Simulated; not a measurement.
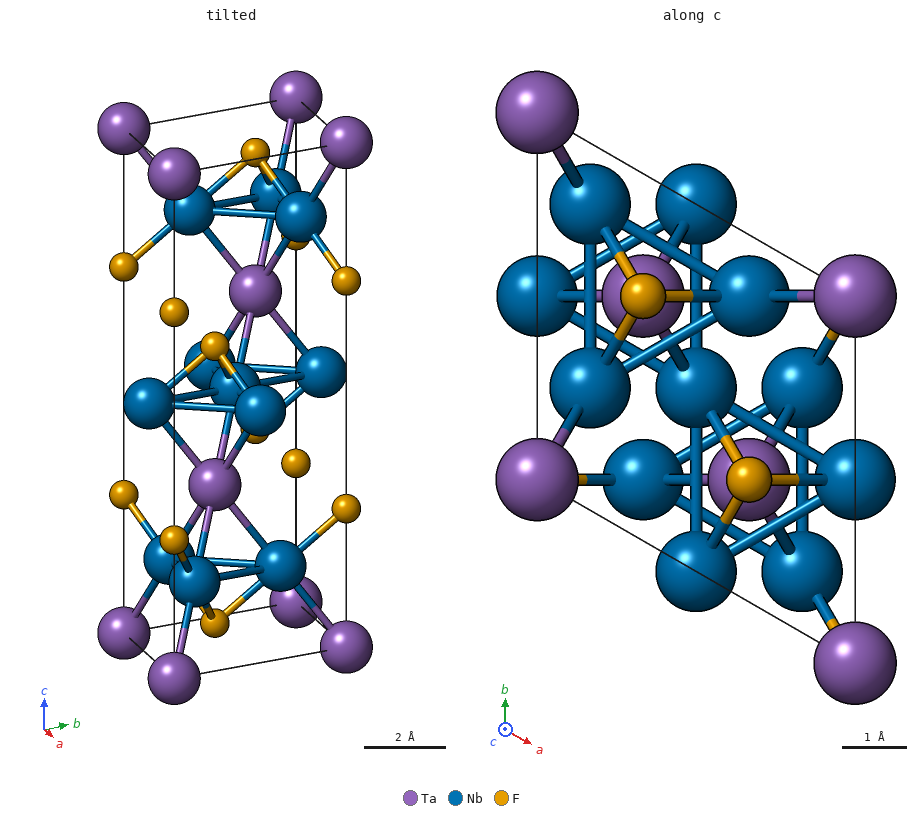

The figure gives a ball-and-stick picture of the atoms, viewed slightly off an axis and along the c axis. Lines trace the edges of the conventional unit cell. Cell: a = 5.82 Å, b = 5.82 Å, c = 12.83 Å, α = 90.00°, β = 90.00°, γ = 120.00°.

Starting structure: a structure type filled with these elements by a generator (whether the compound takes this form wasn't checked). Earlier steps of the study may have refined or changed the cell and positions. It went into a calculation with the program.

Give a description of the structure.

Answer. The formula is TaNb3F2. Space group: R-3m (No. 166). Lattice: rhombohedral (trigonal R). Content of the cell: 3 Ta, 9 Nb, 6 F (Z = 3). Each Ta atom is coordinated by six Nb at about 2.7 Å. Nb is linked to four Nb, two Ta and two F (about 2.9 Å to Nb, 2.7 Å to Ta, 2.2 Å to F). The neighbours of F are three Nb in a trigonal pyramidal arrangement at about 2.2 Å. The bonds build a three-dimensional framework.

All computed values are from DFT PBE, scalar-relativistic, plane waves, PAW. Settings: a 420 eV plane-wave basis, k-points about 0.11 Å⁻¹ apart, Gaussian smearing of 0.1 eV, no spin polarisation.

How large a gap does the method give, if there is one?

Answer. A metal: bands cross the Fermi level.

State the Bader charges by element.

Answer. Ta +0.03 e; Nb +0.51 e; F -0.77 e.

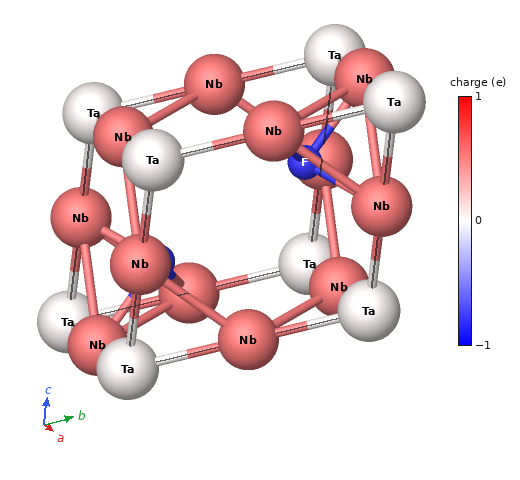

The atoms coloured by those charges. The run's cell of 6 atoms is drawn, so axes and origin can differ from the first picture.

Is the structure in equilibrium?

Answer. Yes. All forces vanish to within 0.01 eV/Å. The pressure is 0.0 GPa, close to zero.

Timing: the PBE single point behind this (6 atoms in its input) took 4.4 min of wall time on one thread of Intel Xeon at 2.7 GHz, with a peak memory of 1.5 GiB. The command was `dft run input.yaml --threads 1 --pin off --max-ram 2560MiB --backend cpu --events-out ev --progress --plain --runs-dir out`. The host was shared, and the program was a development build.
